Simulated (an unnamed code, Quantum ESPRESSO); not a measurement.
# HfO2 (Fm-3m): modes at Γ and the response to a field

Which modes does HfO2 (Fm-3m) have at the zone centre?

Main program and level: Quantum ESPRESSO 7.5; DFT LDA, scalar-relativistic, plane waves, JTH PAW pseudopotentials.

## (1) Set-up

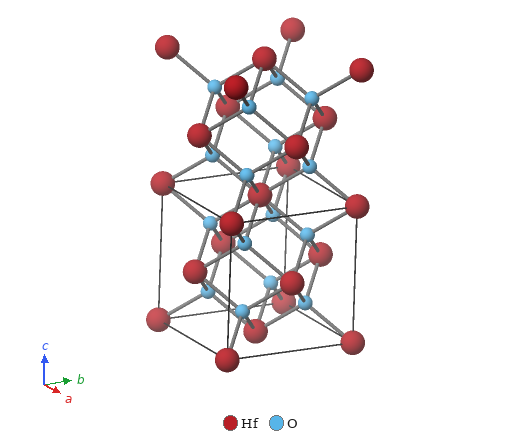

The cell as given, slightly off an axis (hafnium red, oxygen blue). 1×1×2 cells are drawn. This picture shows the conventional cell, with its axes. Some periodic images of atoms are drawn too.

As a file:

```
CELL_PARAMETERS angstrom
-2.55750 0.00000 2.55750
0.00000 2.55750 2.55750
-2.55750 2.55750 0.00000
ATOMIC_POSITIONS crystal
Hf 0.00000 0.00000 0.00000
O 0.75000 0.75000 0.75000
O 0.25000 0.25000 0.25000
```

## (2) A probe with smearing

A cheap run with smearing and empty bands tells whether the crystal has a gap, which decides between fixed occupations and smearing later on.

probe.in

```
&control
   calculation = 'scf'
   prefix = 'x'
   outdir = './tmp'
   pseudo_dir = './pseudo'
   tprnfor = .true.
   tstress = .true.
   verbosity = 'high'
/
&system
   ibrav = 2
   celldm(1) = 9.66594913
   nat = 3
   ntyp = 2
   ecutwfc = 50.0
   ecutrho = 250.0
   occupations = 'smearing'
   smearing = 'gaussian'
   degauss = 0.01
/
&electrons
   conv_thr = 1.0d-07
   mixing_beta = 0.7
   electron_maxstep = 100
/
ATOMIC_SPECIES
 Hf    178.4900  Hf.upf
 O      15.9990  O.upf
ATOMIC_POSITIONS crystal
 Hf     0.000000000   0.000000000   0.000000000
 O      0.750000000   0.750000000   0.750000000
 O      0.250000000   0.250000000   0.250000000
K_POINTS automatic
 6 6 6 0 0 0
```

Launch:

```console
$ OMP_NUM_THREADS=1 mpirun -n 4 pw.x -nk 4 -in probe.in > probe.out
```

The program printed:

```text
[banners, grids, parts of the stress and lines that vanish by symmetry left out]
Program PWSCF v.7.5
     file Hf.upf: wavefunction(s)  5S 5P 6P 5D 0D renormalized
     file O.upf: wavefunction(s)  0S 2P 0P renormalized
[...]
kinetic-energy cutoff     =      50.0000  Ry
     charge density cutoff     =     250.0000  Ry
     scf convergence threshold =      1.0E-07
[...]
Exchange-correlation= SLA PW NOGX NOGC
                           (   1   4   0   0   0   0   0)
[...]
48 Sym. Ops., with inversion, found
[...]
(     0          1          0      )
                  (     0          0          1      )
[...]
(  0.0000000  1.0000000  0.0000000 )
                  (  0.0000000  0.0000000  1.0000000 )
[...]
(     1          0         -1      )
                  (     0          0         -1      )
[...]
(     0          1         -1      )
                  (     0          1          0      )
[...]
( -1.0000000  0.0000000  0.0000000 )
                  (  0.0000000  1.0000000  0.0000000 )
[...]
number of k points=    16  Gaussian smearing, width (Ry)=  0.0100
[...]
End of self-consistent calculation
[...]
the Fermi energy is    14.0288 ev
!    total energy              =    -760.19003985 Ry
[...]
convergence has been achieved in   8 iterations
[...]
atom    1 type  1   force =     0.00000000    0.00000000    0.00000000
     atom    2 type  2   force =     0.00000000    0.00000000   -0.00000000
     atom    3 type  2   force =     0.00000000    0.00000000    0.00000000
[...]
Total force =     0.000000     Total SCF correction =     0.000000
[...]
total   stress  (Ry/bohr**3)                   (kbar)     P=     -199.74
[...]
XML data file, charge density, pseudopotentials, collected wavefunctions

   JOB DONE.
```

It took 2.3 s on 4 MPI ranks of Arm Neoverse V2, shared host; 8.8 s of CPU time.

Read from the output:

```yaml
volume_per_atom: 11.15 Å³
pressure: -19.97 GPa
gap_on_the_k_mesh: 3.523 eV
```

A gap of 3.5 eV opens on this mesh, so the crystal is taken as an insulator; the start stands at -20 GPa.

## (3) Relaxing the cell and atoms

Frequencies change by per cents with a per cent of volume, so the structure is first brought to rest at this level of theory.

relax.in

```
&control
   calculation = 'vc-relax'
   prefix = 'x'
   outdir = './tmp'
   pseudo_dir = './pseudo'
   tprnfor = .true.
   tstress = .true.
   forc_conv_thr = 2.0d-05
   etot_conv_thr = 1.0d-07
   nstep = 40
/
&system
   ibrav = 2
   celldm(1) = 9.66594913
   nat = 3
   ntyp = 2
   ecutwfc = 50.0
   ecutrho = 250.0
   occupations = 'fixed'
   nbnd = 14
/
&electrons
   conv_thr = 1.0d-11
   mixing_beta = 0.7
   electron_maxstep = 100
/
&ions
/
&cell
   press_conv_thr = 0.1
/
ATOMIC_SPECIES
 Hf    178.4900  Hf.upf
 O      15.9990  O.upf
ATOMIC_POSITIONS crystal
 Hf     0.000000000   0.000000000   0.000000000
 O      0.750000000   0.750000000   0.750000000
 O      0.250000000   0.250000000   0.250000000
K_POINTS automatic
 6 6 6 0 0 0
```

Launch:

```console
$ OMP_NUM_THREADS=1 mpirun -n 4 pw.x -nk 4 -in relax.in > relax.out
```

The program printed:

```text
[banners, grids, parts of the stress and lines that vanish by symmetry left out]
[banner, memory and clock lines left out]
Program PWSCF v.7.5

[...]
kinetic-energy cutoff     =      50.0000  Ry
     charge density cutoff     =     250.0000  Ry
     scf convergence threshold =      1.0E-11
[...]
energy convergence thresh.=      1.0E-07
     force convergence thresh. =      2.0E-05
     press convergence thresh. =      1.0E-01
     Exchange-correlation= SLA PW NOGX NOGC
                           (   1   4   0   0   0   0   0)
[...]
48 Sym. Ops., with inversion, found
[...]
number of k points=    16
[...]
End of self-consistent calculation
[...]
highest occupied, lowest unoccupied level (ev):    11.8642   15.3863
!    total energy              =    -760.19003989 Ry
[...]
convergence has been achieved in  20 iterations
[...]
atom    1 type  1   force =    -0.00000000   -0.00000000   -0.00000000
     atom    2 type  2   force =    -0.00000000   -0.00000000    0.00000000
     atom    3 type  2   force =     0.00000000    0.00000000    0.00000000
     Total force =     0.000000     Total SCF correction =     0.000000
[...]
total   stress  (Ry/bohr**3)                   (kbar)     P=     -198.75
[...]
number of bfgs steps    =   0
[...]
CELL_PARAMETERS (alat=  9.66594913)
[...]
ATOMIC_POSITIONS (crystal)
Hf               0.0000000000       -0.0000000000        0.0000000000
O                0.7500000000        0.7500000000        0.7500000000
O                0.2500000000        0.2500000000        0.2500000000
[...]
New effective cutoffs (rho, wfc):  266.13   53.55
[...]
End of self-consistent calculation
[...]
highest occupied, lowest unoccupied level (ev):    13.6625   17.4479
!    total energy              =    -760.20186768 Ry
[...]
convergence has been achieved in  12 iterations
[...]
atom    1 type  1   force =     0.00000000    0.00000000    0.00000000
     atom    2 type  2   force =     0.00000000    0.00000000   -0.00000000
     atom    3 type  2   force =    -0.00000000   -0.00000000    0.00000000
     Total force =     0.000000     Total SCF correction =     0.000000
[...]
total   stress  (Ry/bohr**3)                   (kbar)     P=       66.01
[...]
number of bfgs steps    =   1
[...]
CELL_PARAMETERS (alat=  9.66594913)
[...]
ATOMIC_POSITIONS (crystal)
Hf               0.0000000000       -0.0000000000        0.0000000000
[...]
New effective cutoffs (rho, wfc):  261.78   52.67
[...]
End of self-consistent calculation
[...]
highest occupied, lowest unoccupied level (ev):    13.2157   16.9383
!    total energy              =    -760.20283132 Ry
[...]
convergence has been achieved in  14 iterations
[...]
atom    1 type  1   force =     0.00000000    0.00000000    0.00000000
     atom    2 type  2   force =    -0.00000000   -0.00000000    0.00000000
     atom    3 type  2   force =    -0.00000000    0.00000000   -0.00000000
     Total force =     0.000000     Total SCF correction =     0.000000
[...]
total   stress  (Ry/bohr**3)                   (kbar)     P=       -8.77
[...]
number of bfgs steps    =   2
[...]
CELL_PARAMETERS (alat=  9.66594913)
[...]
ATOMIC_POSITIONS (crystal)
[...]
New effective cutoffs (rho, wfc):  262.29   52.77
[...]
End of self-consistent calculation
[...]
highest occupied, lowest unoccupied level (ev):    13.2681   16.9982
!    total energy              =    -760.20285021 Ry
[...]
convergence has been achieved in  11 iterations
[...]
atom    1 type  1   force =     0.00000000    0.00000000    0.00000000
     atom    2 type  2   force =     0.00000000    0.00000000   -0.00000000
     atom    3 type  2   force =     0.00000000    0.00000000    0.00000000
     Total force =     0.000000     Total SCF correction =     0.000000
[...]
total   stress  (Ry/bohr**3)                   (kbar)     P=       -0.31
[...]
number of bfgs steps    =   3
[...]
CELL_PARAMETERS (alat=  9.66594913)
[...]
ATOMIC_POSITIONS (crystal)
[...]
New effective cutoffs (rho, wfc):  262.31   52.78
[...]
End of self-consistent calculation
[...]
highest occupied, lowest unoccupied level (ev):    13.2700   17.0004
!    total energy              =    -760.20285023 Ry
[...]
convergence has been achieved in   8 iterations
[...]
atom    1 type  1   force =    -0.00000000    0.00000000   -0.00000000
     atom    2 type  2   force =     0.00000000    0.00000000   -0.00000000
     atom    3 type  2   force =    -0.00000000    0.00000000    0.00000000
     Total force =     0.000000     Total SCF correction =     0.000000
[...]
total   stress  (Ry/bohr**3)                   (kbar)     P=        0.00
[...]
bfgs converged in   5 scf cycles and   4 bfgs steps
[...]
End of BFGS Geometry Optimization
     Final enthalpy           =    -760.2028502326 Ry
     File ./tmp/x.bfgs deleted, as requested
[...]
CELL_PARAMETERS (alat=  9.66594913)
[...]
ATOMIC_POSITIONS (crystal)
[...]
O                0.7500000000        0.7500000000        0.7500000000
O                0.2500000000        0.2500000000        0.2500000000
[...]
Final scf calculation at the relaxed structure.
[...]
kinetic-energy cutoff     =      50.0000  Ry
     charge density cutoff     =     250.0000  Ry
     scf convergence threshold =      1.0E-13
[...]
press convergence thresh. =      1.0E-01
     Exchange-correlation= SLA PW NOGX NOGC
                           (   1   4   0   0   0   0   0)
[...]
48 Sym. Ops., with inversion, found
[...]
number of k points=    16
[...]
End of self-consistent calculation
[...]
highest occupied, lowest unoccupied level (ev):    13.2710   17.0007
!    total energy              =    -760.20205488 Ry
[...]
convergence has been achieved in  17 iterations
[...]
atom    1 type  1   force =    -0.00000000    0.00000000    0.00000000
     atom    2 type  2   force =    -0.00000000   -0.00000000    0.00000000
     atom    3 type  2   force =     0.00000000    0.00000000   -0.00000000
     Total force =     0.000000     Total SCF correction =     0.000000
[...]
total   stress  (Ry/bohr**3)                   (kbar)     P=        0.65
[...]
XML data file, charge density, pseudopotentials, collected wavefunctions
```

The job ended after 13 s (4 MPI ranks; 51 s of CPU time).

The steps of the relaxation:

```
step  energy less that of the first step (eV)  largest force (eV/Å)  pressure (GPa)  volume (Å³)
   1                                   0.0000                0.0000          -19.88        33.46
   2                                  -0.1609                0.0000            6.60        30.18
   3                                  -0.1740                0.0000           -0.88        30.93
   4                                  -0.1743                0.0000           -0.03        30.84
   5                                  -0.1743                0.0000            0.00        30.84
   6                                  -0.1635                0.0000            0.07        30.84
```

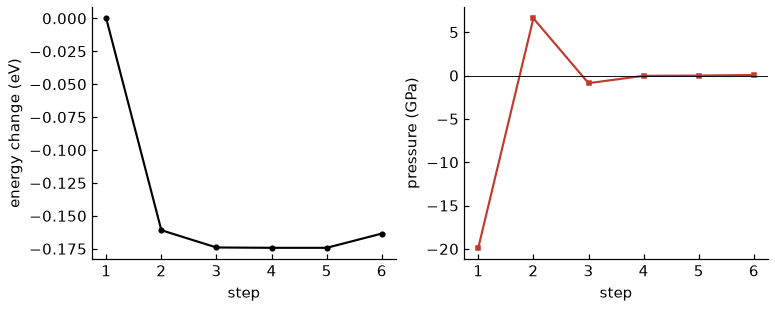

Energy and pressure along the relaxation.

```csv
"conventional cell, symmetrised",before,after,change
a (Å),5.115,4.978,-2.7 %
b (Å),5.115,4.978,-2.7 %
c (Å),5.115,4.978,-2.7 %
volume (Å³/atom),11.15,10.28,-7.8 %
```

Final coordinates:

```xyz
3
Lattice="-2.4890 0.0000 2.4890 0.0000 2.4890 2.4890 -2.4890 2.4890 0.0000" Properties=species:S:1:pos:R:3 pbc="T T T"
Hf    0.0000    0.0000    0.0000
O    -3.7336    3.7336    3.7336
O    -1.2445    1.2445    1.2445
```

The last row of the table of steps is pw.x's closing run on a basis chosen anew for the final cell, so its energy can jump.

Read from the output:

```
volume per atom   : 10.28 Å³
pressure          : 0.065 GPa
gap on the k-mesh : 3.730 eV
```

The volume changes by -7.8 % from the cell with which this run began.

## (4) Ground state

Perturbation theory inherits every error of the wavefunctions, so the threshold is set near the limit of the arithmetic. With a gap, occupations are fixed, which also allows the response to an electric field.

scf.in

```
&control
   calculation = 'scf'
   prefix = 'x'
   outdir = './tmp'
   pseudo_dir = './pseudo'
   tprnfor = .true.
   tstress = .true.
/
&system
   ibrav = 2
   celldm(1) = 9.40720223
   nat = 3
   ntyp = 2
   ecutwfc = 50.0
   ecutrho = 250.0
   occupations = 'fixed'
   nbnd = 14
/
&electrons
   conv_thr = 1.0d-12
   mixing_beta = 0.7
   electron_maxstep = 100
/
ATOMIC_SPECIES
 Hf    178.4900  Hf.upf
 O      15.9990  O.upf
ATOMIC_POSITIONS crystal
 Hf     0.000000000   0.000000000   0.000000000
 O      0.750000000   0.750000000   0.750000000
 O      0.250000000   0.250000000   0.250000000
K_POINTS automatic
 8 8 8 0 0 0
```

Launch:

```console
$ OMP_NUM_THREADS=1 mpirun -n 4 pw.x -nk 4 -in scf.in > scf.out
```

The program printed:

```text
[banners, grids, parts of the stress and lines that vanish by symmetry left out]
[banner, memory and clock lines left out]
Program PWSCF v.7.5

[...]
kinetic-energy cutoff     =      50.0000  Ry
     charge density cutoff     =     250.0000  Ry
     scf convergence threshold =      1.0E-12
[...]
Exchange-correlation= SLA PW NOGX NOGC
                           (   1   4   0   0   0   0   0)
[...]
48 Sym. Ops., with inversion, found
[...]
number of k points=    29
[...]
End of self-consistent calculation
[...]
highest occupied, lowest unoccupied level (ev):    13.2710   17.0007
!    total energy              =    -760.20207538 Ry
[...]
convergence has been achieved in  19 iterations
[...]
atom    1 type  1   force =     0.00000000    0.00000000    0.00000000
     atom    2 type  2   force =    -0.00000000   -0.00000000   -0.00000000
     atom    3 type  2   force =     0.00000000    0.00000000    0.00000000
     Total force =     0.000000     Total SCF correction =     0.000000
[...]
total   stress  (Ry/bohr**3)                   (kbar)     P=        0.63
[...]
XML data file, charge density, pseudopotentials, collected wavefunctions
```

Elapsed: 5.8 s, on 4 MPI ranks; 23 s of CPU time.

Read from the output:

```
pressure : 0.063 GPa
```

The cell stands at 0.063 GPa, close enough for phonons.

(Continued in part 2 of 3.)

[Host names and launcher messages were left out of these logs when they were recorded.]

[Logs are printed without paths, hosts, clocks, repeated set-up lines and the standing remarks that a program may print on its own settings, such as how far it seeks lower states.]

[Hosts, paths, dates, database ids (printed as entryN), source tags and the programs' standing remarks are cut or masked in the printed files.]
